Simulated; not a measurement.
**BF (singlet): one geometry, many settings at distance B1–F2 = 3.379 Å**

Aim: run BF (singlet) at one geometry under a spread of methods and options, and see what each costs and gives.

Method: the settings change from run to run; program: unnamed code, Gaussian basis.

32 further runs of the same task are left out: 12 for a known fault of the program, 18 that didn't finish, 2 set aside as unsound or not needed. Runs told in other sessions of the task aren't counted.

**1. The system**

The geometry derives from a PBE0/def2-TZVP stationary point (not a proven minimum). One bond is set to the value named and the two fragments are kept rigid.

2 atoms, charge 0, spin multiplicity 1.

Atoms are counted from 1 here; the program's logs count them from 0.

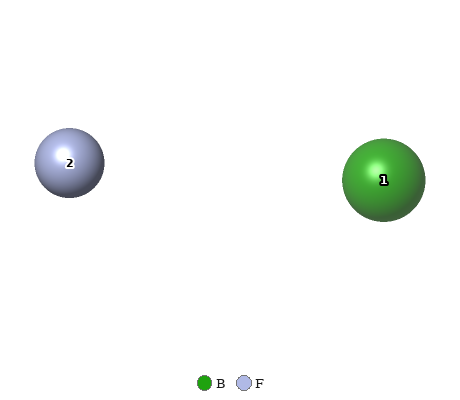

The structure; boron green, fluorine light blue; atoms are numbered from 1 in the order of the file.

**2. CISD/6-31G**

Contents of in.yaml:

```yaml
crystal:
  periodic: [false, false, false]
  atoms:
    - {symbol: B, position_ang: [0.000000, 0.000000, 0.000000]}
    - {symbol: F, position_ang: [0.000000, 0.000000, 3.379000]}
basis:
  gaussian: {orbitals: 6-31G}
correlation: {active_space: {ras: {orbitals: [5, 0, 11], electrons: 10, max_holes: 2, max_particles: 2}, fixed_orbitals: true}}
scf: {lower_state_search: off}
```

Run with:

```bash
$ dft run in.yaml --threads 1 --pin off --events-out ev --progress --plain --max-ram 2393MiB
```

Output:

```text
Functional definition: HF
  name "HF"
  cite "Fock, Z. Phys. 61, 126 (1930) doi:10.1007/BF01340294"
  parent pbe
  exchange = exact_x
  correlation = 0
these checks for a lower state are left out or cut short: stability, starts, cluster_reference, orbital_swaps, neighbouring_geometries, increment
201 factors; integrals over basis functions are off by at most 5.0e-4 eV
mean field evaluation 1: about -3364.8411 eV, gradient 4.0e1 eV
mean field evaluation 2: about -3364.8413 eV, gradient 4.0e1 eV
mean field evaluation 4: about -3367.3949 eV, gradient 7.7e0 eV
mean field evaluation 8: about -3367.9524 eV, gradient 6.8e-1 eV
mean field evaluation 16: about -3367.9614 eV, gradient 8.1e-7 eV
mean field -3367.96140722 eV, -123.7702988290 hartree, gradient 8.1e-7 eV, S^2 0.000000; 0 other end points of the search recorded, 0 dependent functions left out
reference -3367.96140722 eV, -123.7702988290 hartree; 7, 7 occupied and 11, 11 virtual orbitals, 201 factors
state -3373.29987028 eV, -123.9664837280 hartree
Total energy: -3373.29987028 eV, -123.9664837280 hartree
Checks for a lower state left out: stability, starts, cluster_reference, orbital_swaps, neighbouring_geometries, increment
```

Run time: 0.3 s. Hardware: 1 thread of Arm Neoverse V1, shared host.

From the report: 1,206 determinants.

**3. HF/cc-pVTZ-DK**

Contents of in.yaml:

```yaml
crystal:
  periodic: [false, false, false]
  atoms:
    - {symbol: B, position_ang: [0.000000, 0.000000, 0.000000]}
    - {symbol: F, position_ang: [0.000000, 0.000000, 3.379000]}
basis:
  gaussian: {orbitals: cc-pVTZ-DK}
magnetization: {spin_polarized: false}
hamiltonian: {xc: hf}
accuracy: high
output: {orbitals: {seedname: orbitals}}
```

Same command.

Output:

```text
Functional definition: HF
  name "HF"
  cite "Fock, Z. Phys. 61, 126 (1930) doi:10.1007/BF01340294"
  parent pbe
  exchange = exact_x
  correlation = 0
710 factors; integrals over basis functions are off by at most 3.1e-9 eV
mean field evaluation 1: about -3369.1040 eV, gradient 4.2e1 eV
mean field evaluation 2: about -3369.1046 eV, gradient 4.2e1 eV
mean field evaluation 4: about -3372.0700 eV, gradient 7.6e0 eV
mean field evaluation 8: about -3372.3969 eV, gradient 5.6e-1 eV
mean field evaluation 16: about -3372.4052 eV, gradient 8.8e-7 eV
mean field -3372.40524297 eV, -123.9336067808 hartree, gradient 2.2e-8 eV, S^2 0.000000; 0 other end points of the search recorded, 0 dependent functions left out
reference -3372.40524297 eV, -123.9336067808 hartree; 7, 7 occupied and 53, 53 virtual orbitals, 710 factors
Total energy: -3372.40524297 eV, -123.9336067808 hartree
Relativity: scalar
```

It took 0.39 s on 1 thread of Arm Neoverse V1, shared host.

**4. NEVPT4(SD)(6,3)/6-31G**

Contents of in.yaml:

```yaml
crystal:
  periodic: [false, false, false]
  atoms:
    - {symbol: B, position_ang: [0.000000, 0.000000, 0.000000]}
    - {symbol: F, position_ang: [0.000000, 0.000000, 3.379000]}
basis:
  gaussian: {orbitals: 6-31G}
correlation: {method: fic_nevpt4_sd, electrons: all, active_space: {window: {electrons: 6, orbitals: 3}}}
accuracy: high
scf: {lower_state_search: full}
```

Same command.

Output (excerpt; [...] marks lines left out):

```text
Functional definition: HF
  name "HF"
  cite "Fock, Z. Phys. 61, 126 (1930) doi:10.1007/BF01340294"
  parent pbe
[...]
325 factors; integrals over basis functions are off by at most 4.3e-9 eV
[...]
mean field -3367.96140463 eV, -123.7702987341 hartree, gradient 1.3e-8 eV, S^2 0.000000; 0 other end points of the search recorded, 0 dependent functions left out; unrestricted orbitals would lower it
reference -3367.96140463 eV, -123.7702987341 hartree; 7, 7 occupied and 11, 11 virtual orbitals, 325 factors
state -3367.96140463 eV, -123.7702987341 hartree
state -3367.96140463 eV, -123.7702987341 hartree; corrected -3373.51375120 eV, -123.9743437067 hartree
WARN: 3 active orbitals are nearly empty or full. The corrections depend on them more than the energy does, and are more stable in an active space without them
Total energy: -3373.51375120 eV, -123.9743437067 hartree
```

Wall time 0.6 s (1 thread of Arm Neoverse V1, shared host).

From the report: 1 determinant; active occupations 2.00, 2.00, 2.00. The report marks this result as in doubt.

**5. CCSDT(Q)/B/def2-mTZVP**

Contents of in.yaml:

```yaml
crystal:
  periodic: [false, false, false]
  atoms:
    - {symbol: B, position_ang: [0.000000, 0.000000, 0.000000]}
    - {symbol: F, position_ang: [0.000000, 0.000000, 3.379000]}
basis:
  gaussian: {orbitals: def2-mTZVP}
magnetization: {spin_polarized: false}
hamiltonian: {xc: {name: PBE0}}
correlation: {method: ccsdt_q_b, electrons: outside_noble_gas}
```

Same command.

Output (excerpt; [...] marks lines left out):

```text
Functional definition: PBE0
  name "PBE0"
  cite "Adamo & Barone, J. Chem. Phys. 110, 6158 (1999) doi:10.1063/1.478522"
  cite "Perdew, Burke & Ernzerhof, Phys. Rev. Lett. 77, 3865 (1996) doi:10.1103/PhysRevLett.77.3865"
  parent pbe
[...]
547 factors; integrals over basis functions are off by at most 1.6e-7 eV
[...]
mean field -3382.33477864 eV, -124.2985104863 hartree, gradient 9.0e-7 eV, S^2 0.000000; 5 other end points of the search recorded, 0 dependent functions left out; unrestricted orbitals would lower it
[...]
unrestricted determinant -3372.62787894 eV, -123.9417885018 hartree, S^2 0.9945
2 core orbitals not correlated: weight in the atoms' cores, before any rotation towards them, 1.000 or more for the frozen orbitals, at most 0.000 for the correlated occupied ones
reference -3369.36115421 eV, -123.8217385823 hartree; 5, 5 occupied and 31, 31 virtual orbitals, 547 factors
second order -9.13745219 eV of doubles, -0.83200773 eV of singles
cycle   1  -7.49502994 eV  change    8.0e-1 eV  update   2.4e-1
[...]
cycle  52  -9.32372944 eV  change   -4.4e-7 eV  update   4.7e-7
perturbative correction -0.08770784 eV, -0.0032232037 hartree
WARN: these amplitudes may be one of several solutions (largest doubles amplitude 0.48, level shift 9.70 eV)
Total energy: -3378.77259150 eV, -124.1676025233 hartree
```

Run time: 21 s. Hardware: 1 thread of Arm Neoverse V1, shared host; peak memory 0.3 GiB.

From the report: correlation -9.4114 eV; T1 0.068; largest double amplitude 0.48. The orbitals are Kohn-Sham ones, so correlation energy and T1 don't compare with those on Hartree-Fock orbitals. The report flags that the cluster equations may have other roots.

**6. CCSDT(Q)/B on UHF/STO-3G**

Contents of in.yaml:

```yaml
crystal:
  periodic: [false, false, false]
  atoms:
    - {symbol: B, position_ang: [0.000000, 0.000000, 0.000000]}
    - {symbol: F, position_ang: [0.000000, 0.000000, 3.379000]}
basis:
  gaussian: {orbitals: STO-3G}
magnetization: {spin_polarized: true, initial_magnetization: 0}
correlation: {method: ccsdt_q_b, electrons: valence}
scf: {omitted_lower_state_checks: [cluster_reference]}
output: {forces: true}
```

Launched as before.

Output (excerpt; [...] marks lines left out):

```text
Functional definition: HF
  name "HF"
  cite "Fock, Z. Phys. 61, 126 (1930) doi:10.1007/BF01340294"
  parent pbe
[...]
137 factors; integrals over basis functions are off by at most 1.6e-8 eV
[...]
mean field -3323.48921680 eV, -122.1359759756 hartree, gradient 3.1e-9 eV, S^2 0.998815; 20 other end points of the search recorded, 0 dependent functions left out
2 core orbitals not correlated: weight in the atoms' cores, before any rotation towards them, 1.000 or more for the frozen orbitals, at most 0.000 for the correlated occupied ones
reference -3323.48921680 eV, -122.1359759756 hartree; 5, 5 occupied and 3, 3 virtual orbitals, 137 factors
second order -0.50795786 eV of doubles, -0.00000000 eV of singles
cycle   1  -0.78682424 eV  change   -2.8e-1 eV  update   6.4e-2
[...]
cycle 270  -1.10180642 eV  change  -3.5e-11 eV  update   3.6e-9
perturbative correction -0.00000217 eV, -0.0000000798 hartree
WARN: these amplitudes may be one of several solutions (largest doubles amplitude 0.99, level shift 0.00 eV)
[...]
the multipliers restart with 30 DIIS vectors
Total energy: -3324.59102539 eV, -122.1764666943 hartree
Atom 0 at     0.000000     0.000000     0.000000 Å, force    -0.000000     0.000000     0.079587 eV/Å
Atom 1 at     0.000000     0.000000     3.379000 Å, force     0.000000     0.000000    -0.079587 eV/Å
Dipole moment:    -0.000000     0.000000    -0.004731 e Å
Checks for a lower state left out: cluster_reference
```

Run time: 18 s. Hardware: 1 thread of Arm Neoverse V1, shared host.

From the report: ⟨S²⟩ of the determinant 0.999 (pure singlet: 0.00); correlation -1.1018 eV; T1 0.014; largest double amplitude 0.99. The determinant of CCSDT(Q)/B (⟨S²⟩ 1.00) is far from a pure spin state, so its energy mixes those of several spin states; high orders of coupled cluster remove much of that, low ones don't. The report flags that the cluster equations may have other roots.

**7. CCSD(T) on UHF/6-31++G****

Contents of in.yaml:

```yaml
crystal:
  periodic: [false, false, false]
  atoms:
    - {symbol: B, position_ang: [0.000000, 0.000000, 0.000000]}
    - {symbol: F, position_ang: [0.000000, 0.000000, 3.379000]}
basis:
  gaussian: {orbitals: "6-31++G**", point_charges: [{charge: 1.00, position_ang: [4.380, -0.967, 0.821]}]}
magnetization: {spin_polarized: true, initial_magnetization: 0}
correlation: {method: ccsd_t, electrons: valence}
```

Launched as before.

Output (excerpt; [...] marks lines left out):

```text
Functional definition: HF
  name "HF"
  cite "Fock, Z. Phys. 61, 126 (1930) doi:10.1007/BF01340294"
  parent pbe
[...]
313 factors; integrals over basis functions are off by at most 5.5e-4 eV
[...]
mean field -3371.60203974 eV, -123.9040896066 hartree, gradient 2.0e-6 eV, S^2 1.007510; 25 other end points of the search recorded, 0 dependent functions left out
determinant -3371.60203974 eV, -123.9040896066 hartree, with singles and doubles -3376.91089395 eV, -124.0991864002 hartree
determinant -3371.59124631 eV, -123.9036929552 hartree, with singles and doubles -3376.90215235 eV, -124.0988651525 hartree
determinant -3371.58570380 eV, -123.9034892717 hartree, with singles and doubles -3376.90135844 eV, -124.0988359767 hartree
determinant -3371.47242298 eV, -123.8993262785 hartree, with singles and doubles -3376.84572244 eV, -124.0967913916 hartree
[...]
determinant -3371.36151913 eV, -123.8952506371 hartree, with singles and doubles -3376.66817581 eV, -124.0902666732 hartree
determinant -3369.01199345 eV, -123.8089071608 hartree, with singles and doubles -3376.54920683 eV, -124.0858946439 hartree
2 core orbitals not correlated: weight in the atoms' cores, before any rotation towards them, 1.000 or more for the frozen orbitals, at most 0.000 for the correlated occupied ones
reference -3371.58570380 eV, -123.9034892717 hartree; 5, 5 occupied and 31, 31 virtual orbitals, 313 factors
second order -4.47794709 eV of doubles, -0.00000000 eV of singles
cycle   1  -5.33482486 eV  change    8.1e-7 eV  update   1.1e-5
[...]
cycle  12  -5.33483096 eV  change   -9.4e-7 eV  update   5.3e-6
perturbative correction -0.08052013 eV, -0.0029590602 hartree
WARN: the results are in doubt because among natural orbitals the method converges to other amplitudes
Total energy: -3377.00105489 eV, -124.1024997535 hartree
In doubt: among natural orbitals the method converges to other amplitudes
```

It took 24 s on 1 thread of Arm Neoverse V1, shared host.

From the report: ⟨S²⟩ of the determinant 1.006 (pure singlet: 0.00); correlation -5.4154 eV; T1 0.105; largest double amplitude 0.08. The determinant of CCSD(T) (⟨S²⟩ 1.01) is far from a pure spin state, so its energy mixes those of several spin states; high orders of coupled cluster remove much of that, low ones don't. The program marks this result as in doubt; its last lines say why.

**8. All runs side by side**

Where basis and cores are those of an earlier FCI/6-31G run (-3374.6719 eV), and the records show the same count of frozen orbitals and kind of state, the miss against it is given; a blank cell means that this couldn't be shown. † marks a result that the program doubts.

```csv
level,correlated,functions,energy (eV),from FCI (meV),time
CISD/6-31G,outside noble gas,18,-3373.2999,1372.0,0.3 s
HF/cc-pVTZ-DK,,60,-3372.4052,,0.39 s
"NEVPT4(SD)(6,3)/6-31G †",all,18,-3373.5138,,0.6 s
CCSDT(Q)/B/def2-mTZVP (on PBE0 orbitals) †,outside noble gas,38,-3378.7726,,21 s
CCSDT(Q)/B on UHF/STO-3G †,valence,10,-3324.5910,,18 s
CCSD(T) on UHF/6-31++G** (beside a point charge) †,valence,38,-3377.0011,,24 s
```

**9. What came out**

| quantity | value |
| --- | --- |
| runs | 6 |
| quickest | CISD/6-31G, 0.3 s |
| slowest | CCSD(T) on UHF/6-31++G** (beside a point charge) †, 24 s |

**Reading.** Total energies in different bases, with other cores or another treatment of relativity can't be set against each other. CCSD(T) on UHF/6-31++G** (beside a point charge) † took 78 times as long as CISD/6-31G; the jobs differ in more than the method.
